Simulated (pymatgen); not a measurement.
# MgB₂H₈ seen with X-rays and with neutrons

MgB₂H₈, tetragonal, space group I4₁/acd (No. 142), with a = 7.733 Å and c = 12.363 Å (computed by DFT). Both patterns were computed from this one structure by kinematic theory, for X-rays of 0.4592 Å and neutrons of 1.1545 Å (nuclear scattering alone). The axis Q = 4π sin θ/λ doesn’t depend on the wavelength, so lines of the same planes stand at the same place.

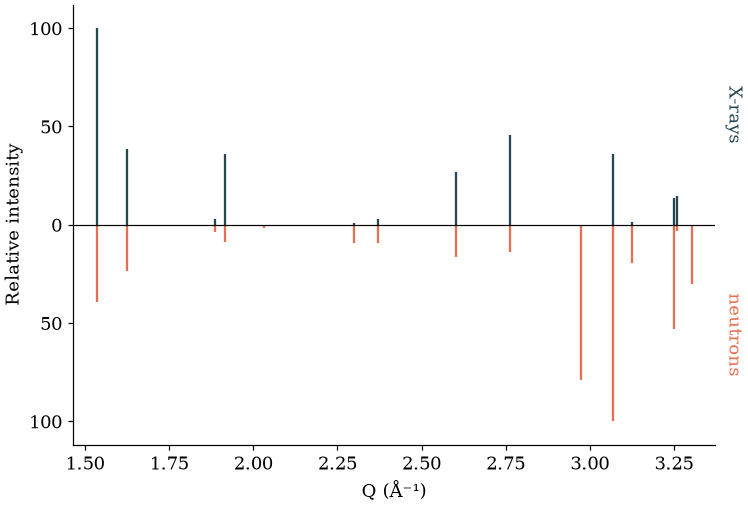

In the range that both cover, (112) (d = 4.096 Å) is the strongest line with X-rays and (224) (d = 2.048 Å) with neutrons. (224) goes from 36 % with X-rays to 100 % with neutrons. (112) goes from 100 % with X-rays to 39 % with neutrons. X-rays scatter from electrons, so Mg with 12 of them outweighs H with 1, and the atoms' scattering falls off towards high Q. Neutrons scatter from nuclei, without such a fall-off, and with scattering lengths that have nothing to do with the number of electrons: 5.4 fm for Mg, 5.3 fm for B and −3.7 fm for H. The negative sign of H means a phase opposite to that of the other nuclei. The X-ray pattern was computed with the atoms at rest, the neutron pattern with B factors of 0.5 to 0.7 Å². Both patterns are scaled to their strongest line in the range shown; lines under about 0.5 % are missing. The structure is taken as given: this run doesn't tell whether it is the form that the compound takes at room conditions.

Measured cost of the runs behind these results (pymatgen, MgB2H8), all on 1 thread of Arm Neoverse V2, shared host:

| run | wall time |
| --- | --- |
| X-ray powder pattern | 1.2 s |
| neutron powder pattern | 1.2 s |
